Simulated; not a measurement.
# SrO (Fm-3m): Sn_Sr, q = +1, part 2 of 2

How does the lattice of SrO (Fm-3m) respond to Sn_Sr at charge +1, and which states lie at the filling edge? The model is a cell of 54 host atoms with 1 Sr taken out and 1 Sn put in.

Plane-wave PAW DFT, r2SCAN; relaxation and single points of a defect supercell at fixed charge in a uniform background.

So far: The structure; Relaxation, r2SCAN.

## (2) Relaxation, r2SCAN (continued)

Level of this step: plane-wave PAW DFT, r2SCAN; relaxation of all atoms of a defect supercell at fixed charge in a uniform background; PAW set soft_1.

Step by step:

| step | energy less that of the first step (eV) | largest force component (eV/Å) |
| --- | --- | --- |
| 1 | 0.0000 | 0.8926 |
| 2 | -0.3220 | 0.7553 |
| 3 | -0.7583 | 0.1360 |
| 4 | -0.7732 | 0.1243 |
| 5 | -0.8070 | 0.1904 |
| 6 | -0.8834 | 0.1117 |
| 7 | -0.8622 | 0.4648 |
| 8 | -0.8919 | 0.0275 |
| 9 | -0.8933 | 0.0026 |

Relaxation step 7 was tried and not accepted.

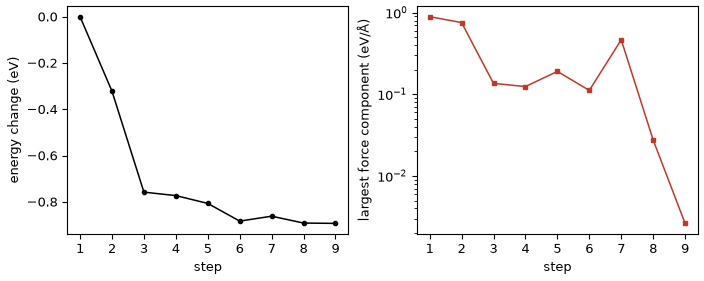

Energy and largest force along the relaxation.

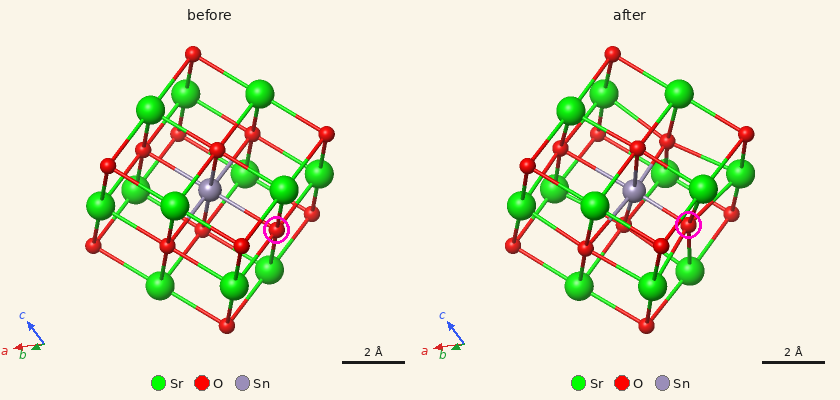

Before and after: the atoms that start within 5 Å of the centre. O34, which moves most, is ringed if it is among them.

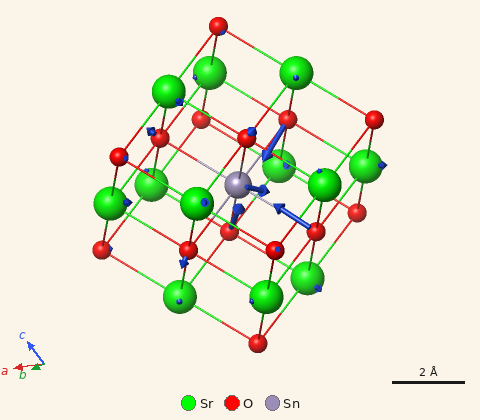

Displacements in the relaxation from the typed sites near the centre, exaggerated, the mean shift taken out; the longest in the cell stands for 0.32 Å.

The atoms that moved most (Å, from the sites as typed, ahead of the random displacement, the mean shift of all atoms taken out):

| atom | dx | dy | dz | length |
| --- | --- | --- | --- | --- |
| O34 | -0.028 | 0.313 | -0.028 | 0.316 |
| O30 | -0.028 | -0.027 | 0.312 | 0.314 |
| O46 | 0.312 | -0.027 | -0.028 | 0.314 |
| Sn27 | -0.128 | -0.125 | -0.127 | 0.219 |
| O36 | 0.085 | -0.020 | -0.020 | 0.089 |
| O52 | -0.021 | -0.020 | 0.083 | 0.088 |
| O48 | -0.021 | 0.079 | -0.020 | 0.084 |
| O2 | 0.041 | 0.039 | 0.041 | 0.070 |

The largest force component ends at 0.0026 eV/Å, within the tolerance of 0.02 eV/Å. The energy fell by 0.89 eV, counted from the randomly displaced start.

Neighbours of Sn27 at the end:

| atom | distance (Å) |
| --- | --- |
| O46 | 2.145 |
| O30 | 2.146 |
| O34 | 2.147 |
| O48 | 2.788 |
| O52 | 2.795 |
| O36 | 2.797 |
| Sr21 | 3.532 |
| Sr25 | 3.533 |
| Sr9 | 3.533 |

## (3) Single point

Defect states can disperse in a cell of this size, so the energy is taken again at a 2×2×2 shifted mesh, on the relaxed structure. This run also reports how far each state near the gap is spread, and the spin density at the nuclei.

The sampling is now a 2×2×2 shifted mesh.

Input file qp1_M1.point/input.yaml:

```yaml
crystal:
  checkpoint: "../qp1_M1.relax.run"
  host: checkpoint
total_charge: 1
basis:
  ecutwfc: 500
  xc_grid: 2
hamiltonian:
  xc: r2scan
  pseudopotentials: { kind: paw, paw: { folder: soft_1 } }
kpoints:
  mp_grid: { grid: [2, 2, 2], shift: [0.5, 0.5, 0.5] }
magnetization:
  spin_polarized: true
  initial_magnetization: 1
  spin_locking: { lock_magnetization: hard }
scf:
  occupations: { method: fermi_dirac, width: 0.01 }
  max_iter: 100
output:
  forces: true
  eigenvalues: true
  charged_corrections:
    epsilon: 3.86
    static_epsilon: 21.43
    defect_position: [0.5, 0.5, 0.5]
  eigenstates: { localisation: true }
  populations: true
  efg: {}
  band_densities: [{ bands: [v1, v1] }, { bands: [c1, c1] }]
  write_density: true
  write_potential: true
  volumetric_format: npy
checkpoint:
  read: "../qp1_M1.relax.run"
  write: "../qp1_M1.point.run"
  compress: false
  write_wavefunctions: false
  write_every: 100000
```

On the command line:

```console
dft run input.yaml --threads 4 --pin off --max-ram 15073MiB --backend cpu --events-out ev --progress --plain --runs-dir out
```

Numbers of over 12 decimals in the logs are rounded to 6 here.

Output:

```text
[...]
crystal.checkpoint: the structure is that of <dir>, a `relax` run, at its step 9: its result, under r2scan at a charge of 1 e; 54 atoms read, 0 with a starting moment; crystal.structure_sha256 for this input is
Sr, Sn: output.efg is read without spin–orbit coupling, which moves field gradients at and beside such atoms by some per cent and up to a factor of two; PAW files take it under magnetization.noncollinear and magnetization.spin_orbit
[...]
Crystal: 54 atoms, lattice volume = 927.516 Å³
Basis set: ecut = 500 eV, 23505 PW (Γ), exchange–correlation on 160×160×160 points (8 copies of the dense FFT grid, shifted against one another)
Bands: 272, of which v1, the nominal top of the filled ones, is band 218 counted from 1 (217 counted from 0)
Symmetry: 1 space group operations
[...]
k-points: 4 of 8 (time reversal used)
[...]
Stability of the state it starts from, as read at its close in the collinear treatment: not read, because the mixer in use, unlike msr1, does not test its closes by its own steps (another_mixer); its run was given moments
Starting moments: Σ|m| = 1 μB on 54 of 54 sites; this step starts from the density that it was given
[...]
SCF iter   1: F=—  HF=-113919.673514 eV  |F-HF|=—  |Δ(HF+E_count)|=         —  Δρ=3.04e-4 (↑2.48e-4 ↓3.04e-4)  dr2=2.49e-3  dr2_τ=3.45e-5  dr2_m=9.84e-5  M=1.000 μB ∫|m|=1.183 μB  β_m=1.20  ethr=2.73e-7  ⟨swp⟩=12.8  Hψ=21333  notcnv=0  defer=34
eigensolver tolerance schedule calibrated: the retry pair's looser diagonalisation under-reported the residual by θ = 0.52 (0.13/decade); [...]
[...]
SCF iter   2: F=—  HF=-113919.673110 eV  |F-HF|=—  |Δ(HF+E_count)|=   4.04e-4  Δρ=1.16e-4 (↑1.11e-4 ↓1.16e-4)  dr2=3.88e-4  dr2_τ=8.71e-6  dr2_m=1.19e-6  M=1.000 μB ∫|m|=1.185 μB  β_m=1.20  ethr=2.73e-7  ⟨swp⟩=2.0  Hψ=3904  notcnv=0  defer=19  κ⁻¹=1.0e0(r=1)
[...]
SCF iter   8: F=-113919.674824 eV  HF=-113919.674824 eV  |F-HF|=6.72e-9  |Δ(HF+E_count)|=   4.07e-9  Δρ=8.06e-7 (↑8.06e-7 ↓8.03e-7)  dr2=1.69e-8  dr2_τ=2.02e-10  dr2_m=3.71e-10  M=1.000 μB ∫|m|=1.187 μB  ethr=7.72e-12  ⟨swp⟩=9.0  Hψ=13226  notcnv=0
SCF 1 converged in 8 iterations: F = -113919.674824 eV  dr2 = 1.69e-8
[...]
this state was not tested for a lower state beside it, because the mixer in use, unlike msr1, does not test its closes by its own steps (another_mixer; see scf.mixing.algorithm and scf.lower_state_search)
SCF converged after 8 iterations
Magnetization: 1.0000 μB (218.0000 up, 217.0000 down)
Absolute magnetization: 1.1824 μB (∫|ρ↑−ρ↓|, with the PAW one-centre terms)
[...]
Per-site moments (μB) at R_I (Å): [(-1.243258321537039e-5, 1.063420), (0.00763494, 1.036600), (-2.3822936165782942e-5, 1.063674), [... 51 left out ...]
Free energy (F): -113919.674824 eV
[...]
Internal energy: -113919.674824 eV  (E = F + TS)
E sigma→0 (E₀):  -113919.674824 eV
Fermi energy:    9.363088 (↑ 10.326249, ↓ 8.602445) eV
[...]
--- Forces (eV/Å), atoms counted from 1 ---
  atom   1  Sr     0.00112601     0.00086413     0.00138557
  atom   2  O     -0.00520877    -0.00388601    -0.00531116
  [... 24 atoms left out ...]
  atom  27  Sn     0.00666879     0.00396192     0.00571527
  [... 1 atom left out ...]
  atom  29  Sr    -0.00012643     0.00004618    -0.00197132
  atom  30  O     -0.00734969    -0.00821877    -0.03090563
  [... 2 atoms left out ...]
  atom  33  Sr    -0.00004275    -0.00193592     0.00061585
  atom  34  O     -0.00790139    -0.03225931    -0.00743001
  [... 1 atom left out ...]
  atom  36  O      0.01962233    -0.00236330    -0.00212034
  [... 8 atoms left out ...]
  atom  45  Sr    -0.00199680    -0.00076196    -0.00062404
  atom  46  O     -0.03126632    -0.00822329    -0.00657665
  [... 1 atom left out ...]
  atom  48  O     -0.00120299     0.02398447    -0.00216673
  [... 3 atoms left out ...]
  atom  52  O     -0.00112339    -0.00229314     0.02059922
  [... 2 atoms left out ...]
  max |Σ_I F_I| component: 3.40e-3 eV/Å
--- PAW observables at the nuclei: V_zz in 10²¹ V/m², potentials from the cell's mean, atoms counted from 1 ---
  [... 52 lines on atoms farther from the defect left out ...]
  atom  27  Sn V_zz =    -5.922637   η = 0.0080   by run symmetry: allowed
            electrostatic potential = -8172.655137 V   contact ρ = 1310908.630606 e/Å³   contact ρ_s (e/Å³): all electrons +65.291333, valence +63.930230
  [... 2 lines on atoms farther from the defect left out ...]
  atom  29  Sr V_zz =    -1.373969   η = 0.5194   by run symmetry: allowed
[...]
atom  30  O  V_zz =    +7.329938   η = 0.0048   by run symmetry: allowed
[...]
atom  33  Sr V_zz =    -1.373700   η = 0.5592   by run symmetry: allowed
[...]
atom  34  O  V_zz =    +7.330952   η = 0.0046   by run symmetry: allowed
[...]
atom  36  O  V_zz =    +3.809673   η = 0.0035   by run symmetry: allowed
[...]
atom  45  Sr V_zz =    -1.362328   η = 0.5120   by run symmetry: allowed
[...]
atom  46  O  V_zz =    +7.329993   η = 0.0047   by run symmetry: allowed
[...]
atom  48  O  V_zz =    +3.881987   η = 0.0036   by run symmetry: allowed
[...]
atom  52  O  V_zz =    +3.825767   η = 0.0036   by run symmetry: allowed
[...]
--- Charged-cell corrections in eV (Makov–Payne, q = +1.000 e, ε = 3.860 of the electrons, 21.430 with the ions) ---
[...]
E_corr1          = +0.552417  (monopole, q²α_M/2εL)
  F Makov-Payne    = n/a  (the rows are of the electrons' constant alone; dft place-levels tells what screens the charge)
[...]
--- Band table (eV; the first three rows and the last of 8) ---
[...]
[... further k-points left out ...]
--- Löwdin populations: 54 sites ---
  site symbol       q [e]    m [muB]
     0     Sr      8.3328     0.0000
     1      O      7.3670     0.0077
  [... 24 atoms left out ...]
    26     Sn     13.0090     0.3550
  [... 1 atom left out ...]
    28     Sr      8.3290     0.0006
    29      O      7.1566     0.0759
  [... 2 atoms left out ...]
    32     Sr      8.3290     0.0006
    33      O      7.1567     0.0766
  [... 1 atom left out ...]
    35      O      7.2686     0.1192
  [... 8 atoms left out ...]
    44     Sr      8.3290     0.0006
    45      O      7.1565     0.0757
  [... 1 atom left out ...]
    47      O      7.2669     0.1205
  [... 3 atoms left out ...]
    51      O      7.2683     0.1195
  [... 2 atoms left out ...]
  spilling = 0.017020 (of n_electrons = 435.000000)
--- Band densities, each state counted as filled ---
  window                                       electrons  max residual (eV)  cut levels
  bands: [v1, v1]                    1.000000 + 1.000000             1.8e-4           0
  bands: [c1, c1]                    1.000000 + 1.000000             3.0e-4           2
```

Elapsed: 5.6 min, on 4 threads of Arm Neoverse V1, shared host; peak memory 6.5 GiB.

Under r2SCAN at a 2×2×2 shifted mesh the largest force component on this structure is 0.03 eV/Å.

From eigenstates.tsv, first k-point; energies on the run's zero. The participation number counts the atoms that a state is spread over, of 54; bands count from 0.

| spin | band | energy (eV) | occupation | participation | largest share on | share |
| --- | --- | --- | --- | --- | --- | --- |
| down | 211 | 7.389 | 1.00 | 16.3 | O54 | 0.13 |
| down | 212 | 7.393 | 1.00 | 18.0 | O28 | 0.12 |
| down | 213 | 7.393 | 1.00 | 18.0 | O42 | 0.12 |
| down | 214 | 7.401 | 1.00 | 18.7 | O10 | 0.08 |
| down | 215 | 7.483 | 1.00 | 19.1 | O54 | 0.10 |
| down | 216 | 7.483 | 1.00 | 19.1 | O54 | 0.10 |
| down | 217 | 9.714 | 0.00 | 6.8 | Sn27 | 0.31 |
| down | 218 | 11.889 | 0.00 | 47.5 | Sr13 | 0.03 |
| down | 219 | 11.889 | 0.00 | 47.5 | Sr37 | 0.03 |
| down | 220 | 11.914 | 0.00 | 47.8 | Sr53 | 0.03 |
| down | 221 | 12.348 | 0.00 | 47.3 | Sr5 | 0.03 |
| up | 212 | 7.387 | 1.00 | 16.9 | O28 | 0.13 |
| up | 213 | 7.387 | 1.00 | 16.9 | O28 | 0.13 |
| up | 214 | 7.394 | 1.00 | 17.7 | O10 | 0.08 |
| up | 215 | 7.477 | 1.00 | 18.2 | O54 | 0.10 |
| up | 216 | 7.477 | 1.00 | 18.2 | O54 | 0.10 |
| up | 217 | 8.958 | 1.00 | 6.7 | Sn27 | 0.30 |
| up | 218 | 11.886 | 0.00 | 47.5 | Sr13 | 0.03 |
| up | 219 | 11.886 | 0.00 | 47.5 | Sr37 | 0.03 |
| up | 220 | 11.909 | 0.00 | 47.9 | Sr53 | 0.03 |
| up | 221 | 12.336 | 0.00 | 48.0 | Sr5 | 0.03 |
| up | 222 | 12.380 | 0.00 | 45.2 | Sr13 | 0.04 |

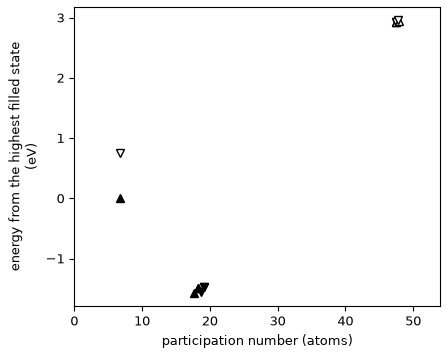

States next to the filling edge at the first k-point: energy against spread. Filled marks are occupied, open marks empty; triangles up and down are the spins.

Under r2SCAN at the first k-point of a 2×2×2 shifted mesh, the highest filled state is spin up, spread over 7 of 54 atoms, and the lowest empty one, 0.76 eV above it, is spin down, spread over 7 of 54 atoms.

Valence electrons by atom (Löwdin), nearest atoms first, with the excess over far atoms of the same element, which can also hold differences between inequivalent host sites (the log counts sites from 0):

| atom | distance from the centre (Å) | electrons | excess |
| --- | --- | --- | --- |
| Sn27 | 0.22 | 13.009 | - |
| O30 | 2.27 | 7.157 | -0.214 |
| O34 | 2.27 | 7.157 | -0.214 |
| O46 | 2.27 | 7.156 | -0.214 |
| O48 | 2.66 | 7.267 | -0.104 |
| O36 | 2.66 | 7.269 | -0.102 |
| O52 | 2.67 | 7.268 | -0.102 |
| Sr29 | 3.58 | 8.329 | 0.000 |

The largest moments in the atoms' spheres: O48 0.12, Sn27 0.12, O52 0.12, O36 0.12, O34 0.07, O30 0.07 μB.

Contact couplings A = (2/3) μ0 ge μB gN μN ρs / (2S h), for each element's most abundant magnetic isotope:

| atom | isotope | distance from the centre (Å) | contact spin density (e/Å³) | A (MHz) |
| --- | --- | --- | --- | --- |
| Sn27 | 119Sn | 0.22 | 65.3 | -16217.0 |
| O48 | 17O | 2.66 | 0.586 | -52.7 |
| O52 | 17O | 2.67 | 0.580 | -52.1 |
| O36 | 17O | 2.66 | 0.579 | -52.0 |
| O34 | 17O | 2.27 | 0.468 | -42.0 |
| O30 | 17O | 2.27 | 0.463 | -41.6 |
| O46 | 17O | 2.27 | 0.462 | -41.5 |
| Sr41 | 87Sr | 5.17 | 0.241 | -6.9 |
| Sr49 | 87Sr | 5.18 | 0.241 | -6.9 |
| Sr17 | 87Sr | 5.17 | 0.240 | -6.9 |

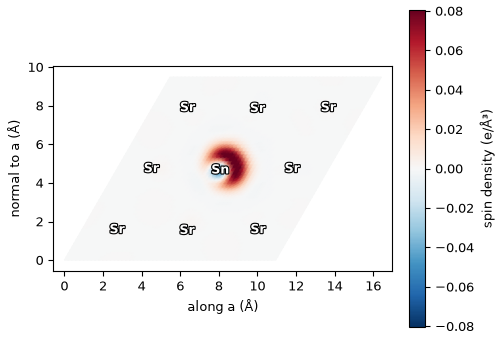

Spin density in the ac plane at fractional y = 0.500, through the centre, with atoms of Sr and Sn within 0.45 Å of it.

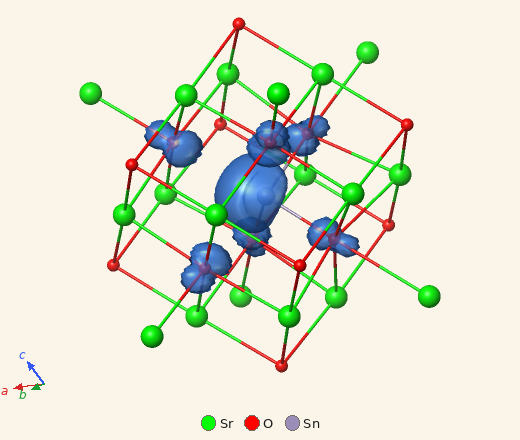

Surfaces of spin density = ±0.047 e/Å³, which hold about 50 % of the integral of its size. The two colours are the two signs. Atoms within 5.5 Å of the centre are drawn.

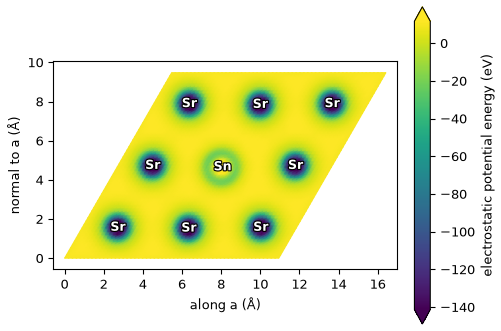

Electrostatic potential energy in the ac plane at fractional y = 0.500, through the centre, with atoms of Sr and Sn within 0.45 Å of it. With pseudopotentials it is smooth inside the atoms' cores, unlike the true potential.

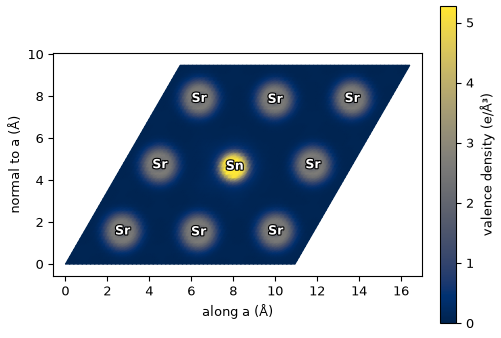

Valence density in the ac plane at fractional y = 0.500, through the centre, with atoms of Sr and Sn within 0.45 Å of it. It is the smooth field of the valence electrons, not physical close to the nuclei.

From the caveats of place-levels on the r2SCAN run of this state at a 2×2×2 shifted mesh, each cut to its opening words:

- charge +1 (1 μB): its alignment with the host at atomic sites is doubtful: the cell is too small to show whether the defect's potential has decayed: take a larger one
- charge +1 (1 μB): flagged: stability check not made

## (4) Outcome

```yaml
charge: +1
total_moment: 1.00 μB, locked in the input
energy_gained_in_the_first_finished_relaxation_of_this_state_as_set_up: 0.89 eV, from the randomly displaced start
largest_displacement_from_the_ideal_sites: 0.32 Å
neighbours_of_sn27: O 2.15, O 2.15, O 2.15, O 2.79, O 2.79, O 2.80 Å
move_of_sn27_off_its_site: 0.22 Å
highest_filled_state_at_the_first_k_point: spin up, spread over 7 of 54 atoms
lowest_empty_state_at_the_first_k_point: 0.76 eV above it, spin down, spread over 7 of 54 atoms
largest_moment_in_an_atom_s_sphere: 0.12 μB on O48; 3 others come within a tenth of that
largest_contact_hyperfine_coupling: -16217 MHz (119Sn, Sn27)
```

At charge +1 the cell relaxes by 0.89 eV from its start (a figure that depends in part on that start) in its first finished relaxation; after the last one (r2SCAN) atoms stand up to 0.32 Å from the ideal sites; at the first k-point the highest filled state is spread over 7 of 54 atoms and the lowest empty one lies 0.76 eV above it. place-levels (r2SCAN) holds charge +1 at 1 μB, and puts (+2/+1) at 2.46 eV (no change of the lowest state) and (+1/0) at 1.58 eV (no change of the lowest state) above the valence top, with a gap of 3.80 eV. The energy fell by 0.893 eV from the randomly displaced start; against the sites as typed, O34 ends farthest off, by 0.32 Å, once the mean shift is taken out. Against a neutral run at the same places, place-levels reads the difference in charge as narrow (1.47 Å where it is widest against the cell, wide from 1.55 Å); the carrier so read can be that of either run. Limits: r2SCAN makes the gap too small and tends to spread out bound carriers; spin–orbit coupling, which can matter with heavy atoms, is left out.

[Logs are printed without paths, hosts, clocks, repeated set-up lines and the standing remarks that a program may print on its own settings, such as how far it seeks lower states.]

[Hosts, paths, dates, database ids (printed as entryN), source tags and the programs' standing remarks are cut or masked in the printed files.]

[A defect's name tells the site on which it was built; relaxed atoms can leave that site.]

[For some hosts the program warned that the k-mesh of the response run may be too coarse for force constants and the static dielectric constant; such warnings are not shown here.]
